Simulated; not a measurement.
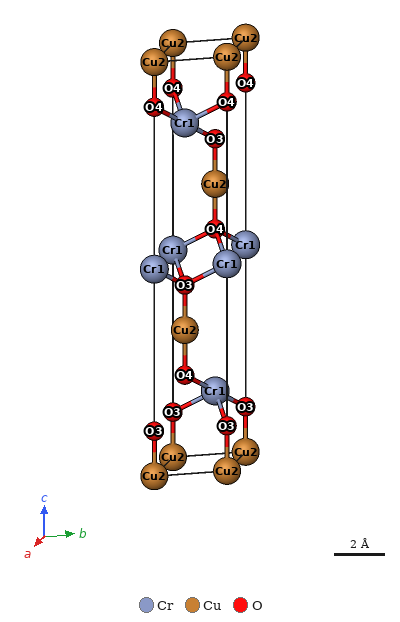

The structure as given in the input (ball-and-stick view of the cell 3 times as large as that of the calculation, set on its symmetry axes, seen slightly off an axis; atoms are numbered from 1 in the order of the input). An atom can appear more than once, as a periodic image.

**CrCuO₂: single-point calculation**

System: CrCuO₂ (R-3m, 4 atoms in the cell).
Method: DFT PBE+U, scalar-relativistic, plane waves, PAW, Ueff = 3.7 eV on Cr d; Ueff = 4 eV on Cu d, spin-polarised.

The structure derives from an entry of the Crystallography Open Database. Figures and captions count atoms from 1; the log counts them from 0 in places.

The input
```yaml
crystal:
  lattice:
    - [1.5186164598, 0.8767736219, 5.7494746126]
    - [-1.5186164598, 0.8767736219, 5.7494746126]
    - [0.0, -1.7535472437, 5.7494746126]
  atoms:
    - { symbol: Cr, position: [0.5, 0.5, 0.5], spin: 4.0 }
    - { symbol: Cu, position: [0.0, 0.0, 0.0], spin: -1.0 }
    - { symbol: O, position: [0.1087997124, 0.1087997124, 0.1087997124] }
    - { symbol: O, position: [0.8912002876, 0.8912002876, 0.8912002876] }
basis:
  ecutwfc: 420
  ecutrho_ratio: 4
kpoints:
  mp_grid: { grid: [5, 5, 5] }
hamiltonian:
  xc: pbe
  hubbard:
    sites:
      - { species: Cr, l: d, u_eff: 3.7 }
      - { species: Cu, l: d, u_eff: 4.0 }
scf:
  occupations: { method: gaussian, width: 0.05 }
output:
  forces: true
  stress: true
  eigenvalues: true
  populations: true
  hubbard: { sites: [{ species: Cr, l: d }, { species: Cu, l: d }] }
magnetization:
  spin_polarized: true
```

Launch command:
```bash
dft run input.yaml --threads 8 --pin off --max-ram 22528MiB --backend cpu --events-out ev --progress --plain --runs-dir out
```

What the program printed
```
basis.fft_grid_basis auto: the FFT boxes are laid along the combinations [[1, 0, -1], [0, 1, -1], [0, 0, 1]] of the cell's own vectors, 3.037, 3.037 and 6.011 Å long. The dense box has 24×24×45 points. Along the cell's own vectors, as sized, it would have 45×45×45, 3.52 times as many. Of the 12 symmetry operations that the crystal satisfies within crystal.symmetry.tolerance (time reversal apart; of a slab, those that keep its plane) the dense box along the cell's own vectors carries 12, and the one as laid loses 8 of those. basis.fft_grid_basis: typed keeps the cell's own vectors: state it where this run's energies or levels are differenced outside the engine with another run's, or held beside a run that keeps those vectors.
Cr: projections on atomic orbitals take those of the free atom [Ne] 3s2 3p6 3d5 4s1, of charge +0.00 (hamiltonian.pseudopotentials.projection_atoms); the dataset's partial waves leave at most 7.0e-7 of an orbital's norm unspanned inside its sphere
Cu: projections on atomic orbitals take those of the free atom [Ne] 3s2 3p6 3d10 4s1, of charge +0.00 (hamiltonian.pseudopotentials.projection_atoms); the dataset's partial waves leave at most 2.0e-6 of an orbital's norm unspanned inside its sphere
O: projections on atomic orbitals take those of the free atom [He] 2s2 2p4, of charge +0.00 (hamiltonian.pseudopotentials.projection_atoms); the dataset's partial waves leave at most 1.9e-8 of an orbital's norm unspanned inside its sphere
Engine: dft, x86_64-unknown-linux-gnu
Pseudopotentials: kind: paw
Pseudopotential: Cr, paw, valence charge 14, recommended cutoff 420 eV (normal), Cr.paw
Pseudopotential: Cu, paw, valence charge 19, recommended cutoff 420 eV (normal), Cu.paw
Pseudopotential: O, paw, valence charge 6, recommended cutoff 420 eV (normal), O.paw
Functional definition: PBE
  parameter kappa = 0.804
  parameter beta = 0.06672455060314922
  exchange = pbe_x(kappa = kappa, mu = beta*pi^2/3)
  correlation = pbe_c(beta = beta)
Crystal: 4 atoms, lattice volume = 45.932 Å³
Basis set: ecut = 420 eV, 889 PW (Γ), FFT grids on a1−a3, a2−a3, a3, exchange–correlation on 48×48×90 points (8 copies of the dense FFT grid, shifted against one another)
Bands: 30, of which v1, the nominal top of the filled ones, is band 23 counted from 1 (22 counted from 0)
Symmetry: 12 space group operations
Space group: R-3m (ITA 166), of the structure as read, at distance tolerance 3.6e-5 Å
Magnetic group: BNS 166.97 (UNI 1327), of the structure as read, at distance tolerance 3.6e-5 Å
k-points: 19 of 125
Non-local potential: Cr, projectors of the file, l = 0: 3, l = 1: 2, l = 2: 3, l = 3: 1
Non-local potential: Cu, projectors of the file, l = 0: 3, l = 1: 2, l = 2: 3, l = 3: 1
Non-local potential: O, projectors of the file, l = 0: 2, l = 1: 2, l = 2: 1
PAW form: soft (Blöchl's): semilocal exchange-correlation on the pseudo side does not see the compensation charge
PAW one-centre angular grid: Cr, 590 points (default); XC on 64 Gauss nodes
PAW one-centre angular grid: Cu, 590 points (default); XC on 64 Gauss nodes
PAW one-centre angular grid: O, 110 points (default); XC on 64 Gauss nodes
Initial density: superposition of atomic densities (chi_scale 0.1, normalization cell, long waves kept (reshape's long-wave potential 0.33 eV rms))
Starting moments: Σ|m| = 5 μB on 2 of 4 sites
Initial wavefunctions: pseudopotential atomic-orbital guess
Functional: x = pbe(κ = 0.804, μ = 0.2195149727645171), c = pbe(β = 0.06672455060314922)
SCF iter   1: F=—  HF=-11134.003125 eV  |F-HF|=—  |Δ(HF+E_count)|=         —  Δρ=1.08e-1 (↑1.08e-1 ↓6.74e-2)  dr2=1.46e0  dr2_m=2.99e0  M=3.000 μB ∫|m|=3.820 μB  β_m=0.30  ethr=3.10e-3  ⟨swp⟩=4.8  Hψ=3906  notcnv=0  defer=1
preconditioner: auto → none  [insulator: Δε(μ)=0.918 eV  Ē_g=12.251 eV  σ=0.050 eV  W_gap=1.00  n_scr=16 (ndim 8)  ℏωp=29.5 eV  f_vac=0.000  D(μ)=0.00/eV (n_scr^D=0)  ε∞_Penn≈6.8]
SCF iter   2: F=—  HF=-11134.779702 eV  |F-HF|=—  |Δ(HF+E_count)|=   7.77e-1  Δρ=7.15e-2 (↑4.63e-2 ↓7.15e-2)  dr2=4.14e-1  dr2_m=1.28e0  M=3.000 μB ∫|m|=3.878 μB  β_m=0.30  ethr=3.10e-3  ⟨swp⟩=2.0  Hψ=1918  notcnv=0  defer=66
SCF iter   3: F=—  HF=-11135.244111 eV  |F-HF|=—  |Δ(HF+E_count)|=   4.64e-1  Δρ=5.17e-2 (↑5.17e-2 ↓4.28e-2)  dr2=1.84e-1  dr2_m=8.67e-1  M=3.000 μB ∫|m|=3.698 μB  β_m=0.30  ethr=9.21e-4  ⟨swp⟩=2.0  Hψ=1925  notcnv=0  defer=65
SCF iter   4: F=—  HF=-11135.630928 eV  |F-HF|=—  |Δ(HF+E_count)|=   3.87e-1  Δρ=3.74e-2 (↑2.45e-2 ↓3.74e-2)  dr2=2.59e-1  dr2_m=3.66e-1  M=3.000 μB ∫|m|=3.728 μB  β_m=0.30  ethr=4.08e-4  ⟨swp⟩=2.6  Hψ=2122  notcnv=0  defer=66
SCF iter   5: F=—  HF=-11135.729500 eV  |F-HF|=—  |Δ(HF+E_count)|=   9.86e-2  Δρ=2.74e-2 (↑2.15e-2 ↓2.74e-2)  dr2=2.38e-2  dr2_m=2.48e-1  M=3.000 μB ∫|m|=3.612 μB  β_m=0.30  ethr=4.08e-4  ⟨swp⟩=2.0  Hψ=1546  notcnv=0  defer=68
SCF iter   6: F=—  HF=-11135.819455 eV  |F-HF|=—  |Δ(HF+E_count)|=   9.00e-2  Δρ=1.95e-2 (↑1.95e-2 ↓1.93e-2)  dr2=4.79e-3  dr2_m=1.57e-1  M=3.000 μB ∫|m|=3.538 μB  β_m=0.30  ethr=5.29e-5  ⟨swp⟩=2.1  Hψ=1477  notcnv=0  defer=68
SCF iter   7: F=—  HF=-11135.875607 eV  |F-HF|=—  |Δ(HF+E_count)|=   5.62e-2  Δρ=1.50e-2 (↑1.50e-2 ↓1.45e-2)  dr2=8.33e-4  dr2_m=9.20e-2  M=3.000 μB ∫|m|=3.491 μB  β_m=0.30  ethr=1.06e-5  ⟨swp⟩=2.0  Hψ=1867  notcnv=0  defer=68
SCF iter   8: F=—  HF=-11135.909130 eV  |F-HF|=—  |Δ(HF+E_count)|=   3.35e-2  Δρ=1.16e-2 (↑1.16e-2 ↓1.12e-2)  dr2=1.33e-4  dr2_m=5.48e-2  M=3.000 μB ∫|m|=3.451 μB  β_m=0.30  ethr=1.85e-6  ⟨swp⟩=2.0  Hψ=2068  notcnv=0  defer=68
SCF iter   9: F=—  HF=-11135.929403 eV  |F-HF|=—  |Δ(HF+E_count)|=   2.03e-2  Δρ=9.22e-3 (↑9.22e-3 ↓8.65e-3)  dr2=1.50e-4  dr2_m=3.36e-2  M=3.000 μB ∫|m|=3.416 μB  β_m=0.30  ethr=2.96e-7  ⟨swp⟩=2.0  Hψ=2003  notcnv=0  defer=68
Mixer restart at iter 9: flushing history
spin-set hold released at iteration 9 (site moments contracting): the magnetisation degrees of freedom join the quasi-Newton model from the next iteration; the mixer history was flushed
SCF iter  10: F=—  HF=-11135.941921 eV  |F-HF|=—  |Δ(HF+E_count)|=   1.25e-2  Δρ=7.46e-3 (↑7.46e-3 ↓6.82e-3)  dr2=4.06e-4  dr2_m=2.14e-2  M=3.000 μB ∫|m|=3.386 μB  β_m=0.57  ethr=2.96e-7  ⟨swp⟩=2.0  Hψ=1896  notcnv=0  defer=68
SCF iter  11: F=—  HF=-11135.966615 eV  |F-HF|=—  |Δ(HF+E_count)|=   2.47e-2  Δρ=3.92e-3 (↑3.08e-3 ↓3.92e-3)  dr2=1.78e-2  dr2_m=4.94e-4  M=3.000 μB ∫|m|=3.289 μB  β_m=0.46  ethr=2.96e-7  ⟨swp⟩=3.0  Hψ=2672  notcnv=0  defer=68
SCF iter  12: F=—  HF=-11135.963247 eV  |F-HF|=—  |Δ(HF+E_count)|=   3.37e-3  Δρ=1.49e-3 (↑1.49e-3 ↓9.50e-4)  dr2=1.76e-4  dr2_m=6.16e-4  M=3.000 μB ∫|m|=3.267 μB  β_m=0.71  ethr=2.96e-7  ⟨swp⟩=3.0  Hψ=2584  notcnv=0  defer=68
SCF iter  13: F=—  HF=-11135.963716 eV  |F-HF|=—  |Δ(HF+E_count)|=   4.70e-4  Δρ=6.61e-4 (↑3.47e-4 ↓6.61e-4)  dr2=1.53e-4  dr2_m=7.23e-5  M=3.000 μB ∫|m|=3.251 μB  β_m=0.72  ethr=2.96e-7  ⟨swp⟩=2.3  Hψ=1880  notcnv=0  defer=68
SCF iter  14: F=—  HF=-11135.963779 eV  |F-HF|=—  |Δ(HF+E_count)|=   6.24e-5  Δρ=5.03e-4 (↑5.03e-4 ↓3.52e-4)  dr2=2.10e-4  dr2_m=7.28e-6  M=3.000 μB ∫|m|=3.244 μB  β_m=0.54  ethr=2.96e-7  ⟨swp⟩=2.0  Hψ=1927  notcnv=0  defer=68
SCF iter  15: F=—  HF=-11135.963738 eV  |F-HF|=—  |Δ(HF+E_count)|=   4.04e-5  Δρ=1.96e-4 (↑1.96e-4 ↓8.93e-5)  dr2=4.95e-5  dr2_m=1.51e-6  M=3.000 μB ∫|m|=3.243 μB  β_m=0.40  ethr=2.96e-7  ⟨swp⟩=2.1  Hψ=1502  notcnv=0  defer=68
SCF iter  16: F=—  HF=-11135.963727 eV  |F-HF|=—  |Δ(HF+E_count)|=   1.17e-5  Δρ=6.21e-5 (↑6.21e-5 ↓1.45e-5)  dr2=2.41e-6  dr2_m=4.53e-7  M=3.000 μB ∫|m|=3.242 μB  β_m=0.70  ethr=1.10e-7  ⟨swp⟩=2.2  Hψ=1392  notcnv=0  defer=68
iter 17 met the thresholds in force, and the SCF goes on: an eigenvalue changes by 1.42 meV, over its tolerance of 0.50 meV (output.eigenvalues, Limitations)
SCF iter  17: F=-11135.963726 eV  HF=-11135.963726 eV  |F-HF|=7.40e-8  |Δ(HF+E_count)|=   2.94e-7  Δρ=9.71e-6 (↑9.71e-6 ↓6.81e-6)  dr2=9.30e-8  dr2_m=2.14e-8  M=3.000 μB ∫|m|=3.242 μB  β_m=0.65  ethr=2.22e-10  ⟨swp⟩=8.0  Hψ=4803  notcnv=0
iter 18 met the thresholds in force, and the SCF goes on: an eigenvalue changes by 0.07 meV, over its tolerance of 0.06 meV (output.eigenvalues, Limitations)
SCF iter  18: F=-11135.963726 eV  HF=-11135.963726 eV  |F-HF|=8.95e-10  |Δ(HF+E_count)|=   1.08e-8  Δρ=1.87e-6 (↑1.87e-6 ↓1.56e-6)  dr2=2.18e-9  dr2_m=6.94e-10  M=3.000 μB ∫|m|=3.242 μB  β_m=1.00  ethr=2.07e-10  ⟨swp⟩=2.0  Hψ=3492  notcnv=0
Mixer restart at iter 18: flushing history
SCF iter  19: F=-11135.963726 eV  HF=-11135.963726 eV  |F-HF|=2.38e-8  |Δ(HF+E_count)|=   5.81e-9  Δρ=4.26e-6 (↑4.26e-6 ↓3.82e-6)  dr2=2.35e-8  dr2_m=3.57e-10  M=3.000 μB ∫|m|=3.242 μB  ethr=4.85e-12  ⟨swp⟩=1.1  Hψ=3234  notcnv=0
SCF 1 converged in 19 iterations: F = -11135.963726 eV  dr2 = 2.35e-8
  greatest PAW one-centre occupation: 1.000 electrons in one spin orbital (limit 2), on the Cu atom at site 1 (counted from 0), in its partial waves of l = 0
```

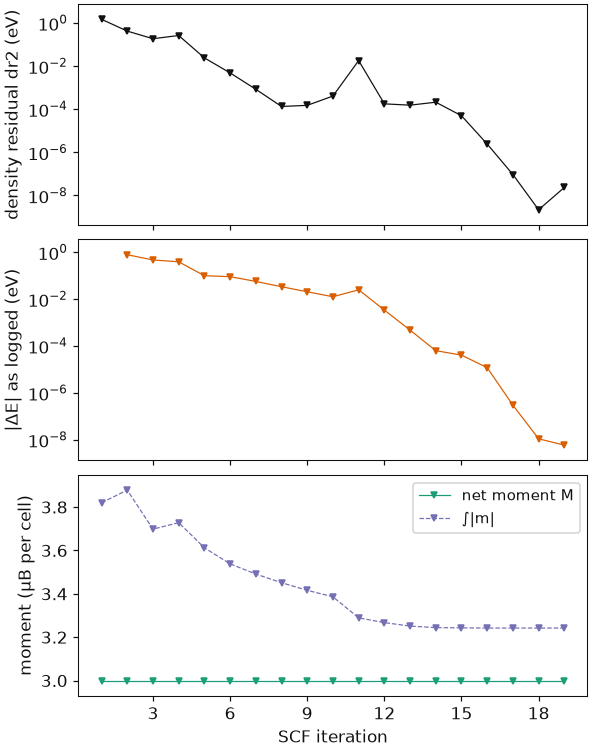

Convergence of the self-consistent field: density residual dr2, size of the energy change and magnetic moment against the SCF iteration. The residual falls unevenly and jumps up by a factor of two or more 3 times on the way down. The net moment stays at 3.0 μB per cell.

```
SCF converged after 19 iterations
an eigenvalue changed by more than its tolerance at an iteration that met the thresholds in force, so the SCF went on 2 times, its first undamped step at iteration 18: the last check found none over its tolerance
Magnetization: 3.0000 μB (24.0000 up, 21.0000 down)
Absolute magnetization: 3.2427 μB (∫|ρ↑−ρ↓|, with the PAW one-centre terms)
Spin contamination: 0.0360 ħ² per cell (⟨S²⟩ above its minimum at these occupations)
Per-site moments (μB) at R_I (Å): [(2.5288615658785725, 0.8323059225506745), (-0.004478171681575806, 0.7741072155737018), (-0.047589195541593396, 0.7741072155737021), (-0.04758919554159346, 0.7741072155737018)]
Free energy (F): -11135.963726 eV
Harris-Foulkes:  -11135.963726 eV  (|F-HF|=2.38e-8)
Internal energy: -11135.963726 eV  (E = F + TS)
E sigma→0 (E₀):  -11135.963726 eV
Fermi energy:    11.173058 eV
--- Per-component energies (eV) ---
  E_band       = -718.729559
  E_kinetic    = 988.440372
  E_local      = -7059.128485  (includes V_loc(G=0)·N_el)
  E_nonlocal   = 576.138741
  E_hartree    = 3025.685774
  E_xc         = -372.990096
  E_vxc        = -476.863336  (∫ρ·V_xc dr)
  E_hubbard    = 2.374288  (on-site DFT+U / exact-exchange correction)
  E_vhub       = -22.682435  (the Hubbard potential's part of the band-sum identity)
  E_paw        = -3182.333585  (= ΣΔE_a)
  E_vpaw       = -776.002069  (= ΣTr[D̂ρ^β])
  E_aug_tail   = 0.005273  (compensation charges beyond the density's cutoff)
  E_ewald      = -5114.156008
  E_smearing   = -0.000000  (= −TS)
  E_closure    = 0.000000  (closes the sum)
  Σ components = -11135.963726   (vs F -11135.963726, Δ=0.00e0)
--- Forces (eV/Å), atoms counted from 1 ---
  atom   1  Cr     0.00000000     0.00000000     0.00000000
  atom   2  Cu    -0.00000000     0.00000000     0.00000000
  atom   3  O      0.00000000     0.00000000     0.00701500
  atom   4  O      0.00000000    -0.00000000    -0.00701500
  max |Σ_I F_I| component: 8.09e-31 eV/Å
--- Stress (GPa, compression-positive) ---
       -0.018502       0.000000       0.000000
        0.000000      -0.018502      -0.000000
        0.000000      -0.000000      -0.139259
  P = ⅓ Tr σ = -0.0588 GPa (-0.588 kbar)
--- Band table (eV; the first three rows and the last of 38) ---
  k-point 0 ↑: bands = ["-100.1934", "-62.6371", "-57.6640", "-57.5619", "-57.5619", "-33.9414", "-33.9073", "-33.9073", "-8.9165", "-7.3958", "2.6466", "5.1142", "5.1142", "6.6685", "7.3099", "7.4321", "7.4321", "7.6041", "7.6041", "8.3334", "8.3334", "8.3938", "8.3938", "8.6888", "12.7512", "13.7781", "13.7781", "17.3944", "19.1387", "23.3825"]
  k-point 1 ↑: bands = ["-100.1926", "-62.6291", "-57.6637", "-57.5653", "-57.5628", "-33.9575", "-33.9330", "-33.9184", "-8.5685", "-7.4199", "3.1942", "4.3836", "5.4838", "6.0748", "6.9473", "6.9981", "7.3873", "7.7619", "7.7947", "7.8134", "8.1715", "8.7487", "8.8998", "9.1479", "12.9510", "13.4331", "13.6227", "18.7026", "19.9425", "22.6688"]
  k-point 2 ↑: bands = ["-100.1918", "-62.6215", "-57.6631", "-57.5706", "-57.5642", "-34.0360", "-33.9361", "-33.9192", "-7.9062", "-7.5259", "3.4456", "4.2894", "5.2683", "6.0180", "6.2575", "6.4241", "7.0330", "8.0021", "8.0728", "8.0849", "8.4948", "8.8714", "8.9233", "9.5444", "12.9435", "13.5286", "13.8520", "17.4602", "20.7396", "22.1678"]
  k-point 18 ↓: bands = ["-100.2003", "-59.5137", "-57.6753", "-57.5721", "-57.5697", "-30.9494", "-30.9040", "-30.7993", "-8.4041", "-7.6341", "4.7850", "5.1987", "6.2313", "6.3644", "6.5816", "6.8605", "7.3089", "7.7488", "7.9626", "8.7062", "8.9994", "13.2389", "13.9800", "14.4777", "14.7669", "15.2057", "15.5310", "17.9604", "21.5973", "22.8545"]
Occupation matrices written to [file]
--- Löwdin populations: 4 sites ---
  site symbol       q [e]    m [muB]
     0     Cr     12.6920     3.0121
     1     Cu     18.4596     0.0265
     2      O      6.8315    -0.0429
     3      O      6.8315    -0.0429
  spilling = 0.004120 (of n_electrons = 45.000000)
--- Occupation matrices: 2 shells (run DFT+U table (all-electron-ortho-atomic); ε = 2.32e-3) ---
  Cr0 d_3D: site group D3d (-3m)
  Cr0 d_3D up     Tr n = 3.6355  λ = 0.337 0.337 0.987 0.987 0.988  [2× xz 0.31 Eg(1.00) | 3× z2 0.33 Eg(0.67)]
  Cr0 d_3D dn     Tr n = 0.6611  λ = 0.063 0.075 0.075 0.224 0.224  [z2 1.00 A1g(1.00) | 2× x2-y2 0.29 Eg(1.00) | 2× xz 0.29 Eg(1.00)]
  Cu1 d_3D: site group D3d (-3m)
  Cu1 d_3D up     Tr n = 4.8672  λ = 0.889 0.993 0.993 0.996 0.996  [z2 1.00 A1g(1.00) | 2× xz 0.49 Eg(1.00) | 2× x2-y2 0.49 Eg(1.00)]
  Cu1 d_3D dn     Tr n = 4.8740  λ = 0.890 0.996 0.996 0.996 0.996  [z2 1.00 A1g(1.00) | 4× xz 0.25 Eg(1.00)]
  Tr n, λ and their labels are of the run-group-symmetrised matrices; stabiliser: 12 of 24 elements of G0×{1,Θ} (closed), max defect 1.3e-15 at τ = 4.9e-4
```

File populations.tsv
```
# site	symbol	l	j	q_up	q_dn
# orbitals = lowdin
# n_electrons = 45.000000
# spilling = 0.004120
# projection_atom_Cr: [Ne] 3s2 3p6 3d5 4s1
# projection_atom_Cu: [Ne] 3s2 3p6 3d10 4s1
# projection_atom_O: [He] 2s2 2p4
0	Cr	0_3S	-	0.996044	0.996092
0	Cr	0_4S	-	0.223160	0.185293
0	Cr	1_3P	-	2.995801	2.996240
0	Cr	2_3D	-	3.637054	0.662293
1	Cu	0_3S	-	0.998794	0.998762
1	Cu	0_4S	-	0.374603	0.341399
1	Cu	1_3P	-	2.999275	2.999299
1	Cu	2_3D	-	4.870335	4.877095
2	O	0_2S	-	0.879668	0.880952
2	O	1_2P	-	2.514651	2.556264
3	O	0_2S	-	0.879668	0.880952
3	O	1_2P	-	2.514651	2.556264
```

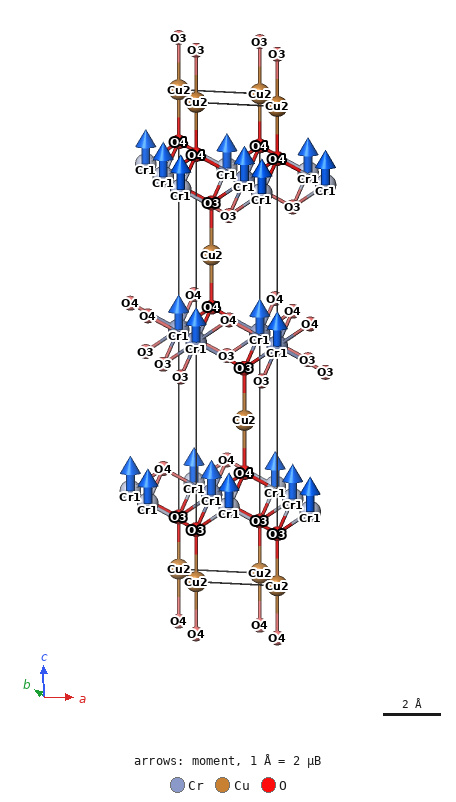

Magnetic moments of the sites as blue arrows (ball-and-stick view of the cell 3 times as large as that of the calculation, set on its symmetry axes, seen slightly off an axis; neighbours outside the cell are drawn fainter; atoms are numbered from 1 in the order of the input); small moments hardly show. The run is collinear, so the axis drawn is arbitrary. Site moments: Cr1 (2.53 μB). They are counted near the atoms and needn't add up to the moment of the cell.

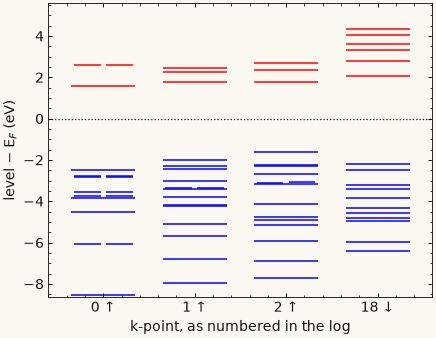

Kohn–Sham levels near the Fermi level (dotted) at the few k-points that the log prints; levels within 0.02 eV of each other stand side by side. Among these points the highest filled and lowest empty levels are 3.21 eV apart; the gap on the full mesh, 2.24 eV, has an edge at a point that isn't printed.

Results in brief

```csv
quantity,value
outcome,converged
space group (tolerance 0.01 Å),R-3m (166)
electrons treated,45
free energy,−11135.9637 eV
Fermi energy,11.173 eV
gap on the k-point mesh,2.24 eV
net moment of the cell,3.00 μB
integrated absolute moment,3.24 μB
pressure,−0.06 GPa
largest force (length of the vector),0.007 eV/Å
hardware,"8 threads of AMD EPYC (Zen 5), 128 GiB of memory available, shared host"
wall time,1.1 s (CPU time 5.5 s)
peak memory,0.5 GiB
```
